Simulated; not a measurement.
# Sn: a frozen normal mode, part 2 of 2

Aim: for Sn, trace the energy along mode 6.

DFT r2SCAN, scalar-relativistic, plane waves, PAW. Earlier steps stand in the parts before.

### 9 Point x = 0.250 Å

Contents of input.yaml:

```yaml
crystal:
  lattice:
    - [0.0, -3.1815, 0.0]
    - [-3.1815, 0.0, 0.0]
    - [0.0, 0.0, -5.8313]
  atoms:
    - { symbol: Sn, position: [0.5, 0.5, 0.5428720868] }
    - { symbol: Sn, position: [0.0, 0.0, -0.0428720868] }
basis:
  ecutwfc: 500
kpoints:
  mp_grid: { grid: [16, 16, 8] }
hamiltonian:
  xc: r2scan
scf:
  occupations: { method: gaussian, width: 0.15 }
output:
  forces: true
  stress: true
  eigenvalues: true
```

Started as:

```
dft run input.yaml --threads 2 --pin off --max-ram 5120MiB --backend cpu --events-out ev --progress --plain --runs-dir out
```

Standard output, cut to the lines that bear on the results:

```text
[...]
SCF converged after 7 iterations
Free energy (F): -12076.707182 eV
[...]
E sigma→0 (E₀):  -12076.701574 eV
Entropy (-TS):   -0.011217 eV (-5.608 meV/atom)
Fermi energy:    9.691249 eV
[...]
--- Forces (eV/Å), atoms counted from 1 ---
  atom   1  Sn     0.00000000     0.00000000     0.32333572
  atom   2  Sn     0.00000000     0.00000000    -0.32333572
[...]
--- Stress (GPa, compression-positive) ---
       -0.256611       0.000000       0.000000
        0.000000      -0.256611       0.000000
        0.000000       0.000000       1.133104
  P = ⅓ Tr σ = 0.2066 GPa (2.066 kbar)
--- Band table (eV; the first three rows and the last of 225) ---
  k-point 0: bands = ["-12.8398", "-12.7804", "-12.7210", "-12.6567", "-12.6245", "-12.6245", "-12.5345", "-12.5028", "-12.5028", "-12.4960", "-1.9549", "2.2642", "5.5064", "13.7314", "13.7314", "16.1834", "17.1283", "17.5344"]
[...]
```

It took 16 s on 2 threads of Arm Neoverse V1, shared host; peak memory 0.6 GiB.

### 10 x = 0.150 Å

Changes to input.yaml since step 9:

```diff
@@ -6,4 +6,4 @@
   atoms:
-    - { symbol: Sn, position: [0.5, 0.5, 0.5428720868] }
-    - { symbol: Sn, position: [0.0, 0.0, -0.0428720868] }
+    - { symbol: Sn, position: [0.5, 0.5, 0.5257232521] }
+    - { symbol: Sn, position: [0.0, 0.0, -0.0257232521] }
 basis:
```

Started as:

```
dft run input.yaml --threads 2 --pin off --max-ram 5120MiB --backend cpu --events-out ev --progress --plain --runs-dir out
```

Standard output, cut to the lines that bear on the results:

```text
Warning: RAYON_NUM_THREADS=2 ignored (pool sized by the plan → 2); use --threads N
[...]
[... 3 set-up lines as earlier in the session ...]
[...]
Crystal: 2 atoms, lattice volume = 59.024 Å³
Basis set: ecut = 500 eV, 1481 PW (Γ), exchange–correlation on 96×96×180 points (64 copies of the dense FFT grid, shifted against one another)
Bands: 18, of which v1, the nominal top of the filled ones, is band 14 counted from 1 (13 counted from 0)
[... 2 set-up lines as earlier in the session ...]
k-points: 225 of 2048
[...]
SCF iter   1: F=—  HF=-12076.727025 eV  |F-HF|=—  |Δ(HF+E_count)|=         —  Δρ=4.92e-3  dr2=9.44e-3  dr2_τ=5.96e-4  ethr=1.77e-3  ⟨swp⟩=5.3  Hψ=19571  notcnv=0
[...]
SCF iter   7: F=-12076.736036 eV  HF=-12076.736036 eV  |F-HF|=3.69e-8  |Δ(HF+E_count)|=   6.06e-7  Δρ=7.88e-6  dr2=4.09e-8  dr2_τ=6.58e-10  ethr=3.57e-10  ⟨swp⟩=7.2  Hψ=17978  notcnv=0
[...]
SCF converged after 7 iterations
Free energy (F): -12076.736036 eV
[...]
E sigma→0 (E₀):  -12076.729717 eV
Entropy (-TS):   -0.012638 eV (-6.319 meV/atom)
Fermi energy:    9.656397 eV
[...]
--- Forces (eV/Å), atoms counted from 1 ---
  atom   1  Sn     0.00000000    -0.00000000     0.01732608
  atom   2  Sn     0.00000000     0.00000000    -0.01732608
[...]
--- Stress (GPa, compression-positive) ---
       -1.701700       0.000000       0.000000
        0.000000      -1.701700       0.000000
        0.000000       0.000000      -1.901308
  P = ⅓ Tr σ = -1.7682 GPa (-17.682 kbar)
--- Band table (eV; the first three rows and the last of 225) ---
  k-point 0: bands = ["-12.8052", "-12.7675", "-12.7034", "-12.6732", "-12.5990", "-12.5990", "-12.5128", "-12.5128", "-12.5030", "-12.4815", "-1.6516", "2.1514", "5.3004", "14.0037", "14.0037", "15.8917", "17.3716", "17.4067"]
[...]
```

Wall time 16 s (2 threads of Arm Neoverse V1, shared host); peak memory 0.6 GiB.

### 11 x = 0.050 Å

Changes to input.yaml since step 10:

```diff
@@ -6,4 +6,4 @@
   atoms:
-    - { symbol: Sn, position: [0.5, 0.5, 0.5257232521] }
-    - { symbol: Sn, position: [0.0, 0.0, -0.0257232521] }
+    - { symbol: Sn, position: [0.5, 0.5, 0.5085744174] }
+    - { symbol: Sn, position: [0.0, 0.0, -0.0085744174] }
 basis:
```

Started as:

```
dft run input.yaml --threads 2 --pin off --max-ram 5120MiB --backend cpu --events-out ev --progress --plain --runs-dir out
```

Standard output, cut to the lines that bear on the results:

```text
Warning: RAYON_NUM_THREADS=2 ignored (pool sized by the plan → 2); use --threads N
[...]
[... 3 set-up lines as earlier in the session ...]
[...]
Crystal: 2 atoms, lattice volume = 59.024 Å³
Basis set: ecut = 500 eV, 1481 PW (Γ), exchange–correlation on 96×96×180 points (64 copies of the dense FFT grid, shifted against one another)
Bands: 18, of which v1, the nominal top of the filled ones, is band 14 counted from 1 (13 counted from 0)
[... 2 set-up lines as earlier in the session ...]
k-points: 225 of 2048
[...]
SCF iter   1: F=—  HF=-12076.728984 eV  |F-HF|=—  |Δ(HF+E_count)|=         —  Δρ=4.78e-3  dr2=6.33e-3  dr2_τ=4.32e-4  ethr=1.77e-3  ⟨swp⟩=5.3  Hψ=19395  notcnv=0
[...]
SCF iter   6: F=-12076.737922 eV  HF=-12076.737922 eV  |F-HF|=4.73e-8  |Δ(HF+E_count)|=   1.60e-6  Δρ=1.12e-5  dr2=8.00e-8  dr2_τ=4.11e-9  ethr=3.57e-10  ⟨swp⟩=5.0  Hψ=19898  notcnv=0
[...]
SCF converged after 6 iterations
Free energy (F): -12076.737922 eV
[...]
E sigma→0 (E₀):  -12076.732306 eV
Entropy (-TS):   -0.011232 eV (-5.616 meV/atom)
Fermi energy:    9.659246 eV
[...]
--- Forces (eV/Å), atoms counted from 1 ---
  atom   1  Sn     0.00000000     0.00000000     0.01938311
  atom   2  Sn     0.00000000     0.00000000    -0.01938311
[...]
--- Stress (GPa, compression-positive) ---
       -2.200182       0.000000       0.000000
        0.000000      -2.200182       0.000000
        0.000000       0.000000      -3.894402
  P = ⅓ Tr σ = -2.7649 GPa (-27.649 kbar)
--- Band table (eV; the first three rows and the last of 225) ---
  k-point 0: bands = ["-12.7942", "-12.7661", "-12.7042", "-12.6898", "-12.5952", "-12.5952", "-12.5259", "-12.5259", "-12.4937", "-12.4791", "-1.4974", "2.0941", "5.1845", "14.1384", "14.1384", "15.7184", "17.3423", "17.3423"]
[...]
```

Wall time 15 s (2 threads of Arm Neoverse V1, shared host); peak memory 0.59 GiB.

### 12 All points together

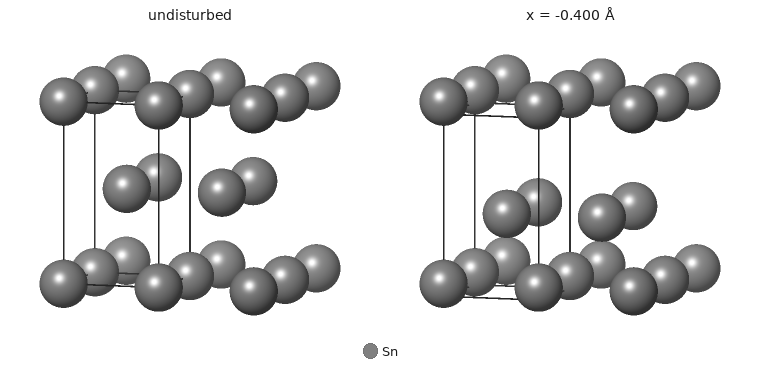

The undisturbed cell and the costliest point of the scan, at one scale, with neighbouring cells.

All points in order; energies are free energies above the reference cell:

| x (Å) | ΔE (meV/cell) | force along the mode (eV/Å) | pressure (GPa) |
| --- | --- | --- | --- |
| -0.400 | 208.7 | 2.048 | 4.8 |
| -0.200 | 9.5 | 0.259 | -0.9 |
| 0.000 | 0.0 | 0.000 | -2.9 |
| 0.050 | 1.2 | -0.039 | -2.8 |
| 0.100 | 2.6 | -0.009 | -2.4 |
| 0.150 | 3.1 | -0.035 | -1.8 |
| 0.250 | 31.9 | -0.647 | 0.2 |
| 0.300 | 72.0 | -0.928 | 1.6 |
| 0.350 | 126.2 | -1.301 | 3.1 |

Not run, since symmetry makes them alike: 0.400 repeats -0.400, -0.300 repeats 0.300, 0.200 repeats -0.200, -0.100 repeats 0.100. Energy, pressure and gap are the same there.

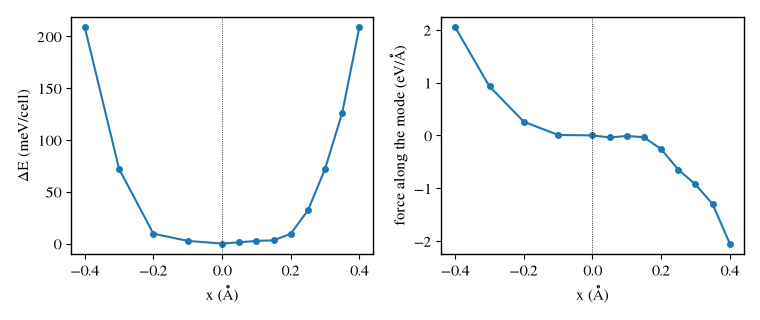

ΔE and force along the mode along the scan; points alike by symmetry are filled in.

### 13 Results

The summary covers parts 1 to 2.

```
                                          quantity    value
                   harmonic wavenumber of the mode  36 cm⁻¹
the same from the force at an amplitude of 0.050 Å  30 cm⁻¹
```

**Reading.** The force at the smallest amplitude gives 30 cm⁻¹ against 36 cm⁻¹ from the phonon run; the difference shows that the curve is already anharmonic at that amplitude. The undisturbed cell stays the lowest of the sampled points.
